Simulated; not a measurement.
# Infrared and Raman lines of Li₂S

Li₂S, cubic, space group Fm3̄m (No. 225), a = 5.567 Å. The modes were computed with LDA by linear response (a plane-wave cutoff of 1007 eV and 8 × 8 × 8 k-points). Each line is drawn with a width of 8 cm⁻¹, chosen for the plot; the lines are those of transverse modes, and the longitudinal ones of polar modes lie higher.

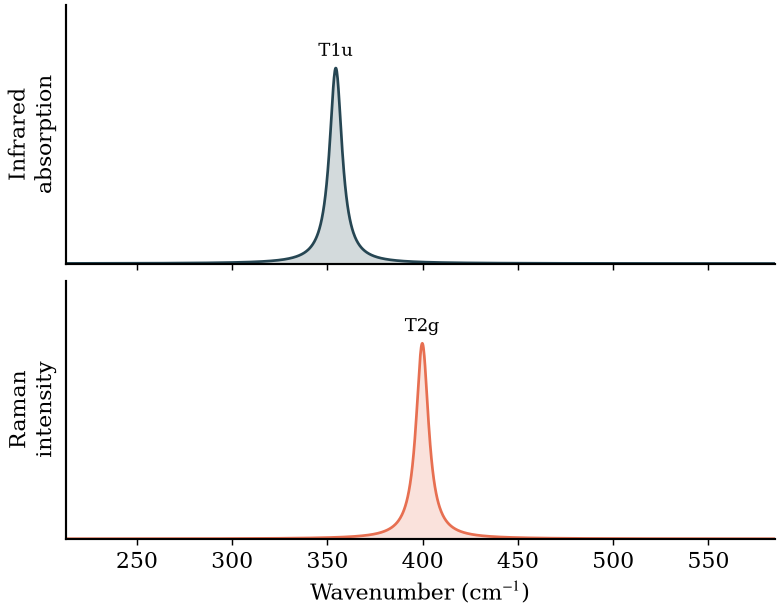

The primitive cell has three atoms, so there are 6 optical modes at the zone centre; they fall on two frequencies. Only the T1u mode at 354.4 cm⁻¹ shows in the infrared spectrum. Only the T2g mode at 399.8 cm⁻¹ shows in the Raman spectrum. No mode appears in both spectra, as must be in a crystal with inversion symmetry. The vibrations raise the dielectric constant from 4.01 (electrons alone) to 7.16. By the Lyddane–Sachs–Teller relation the longitudinal partner of the single infrared mode then lies at 473 cm⁻¹.

| frequency (cm⁻¹) | modes | symmetry | infrared (strongest = 100) | Raman (strongest = 100) |
| --- | --- | --- | --- | --- |
| 354.4 | 3 | T1u | 100 | 0 |
| 399.8 | 3 | T2g | 0 | 100 |

Run time: 63 s on 2 threads of Intel Xeon 6975P-C (Granite Rapids), shared host (DFPT phonons and Raman tensors, LDA, Li2S, 3 atoms, k-mesh 8×8×8, cutoff 1006.8 eV).
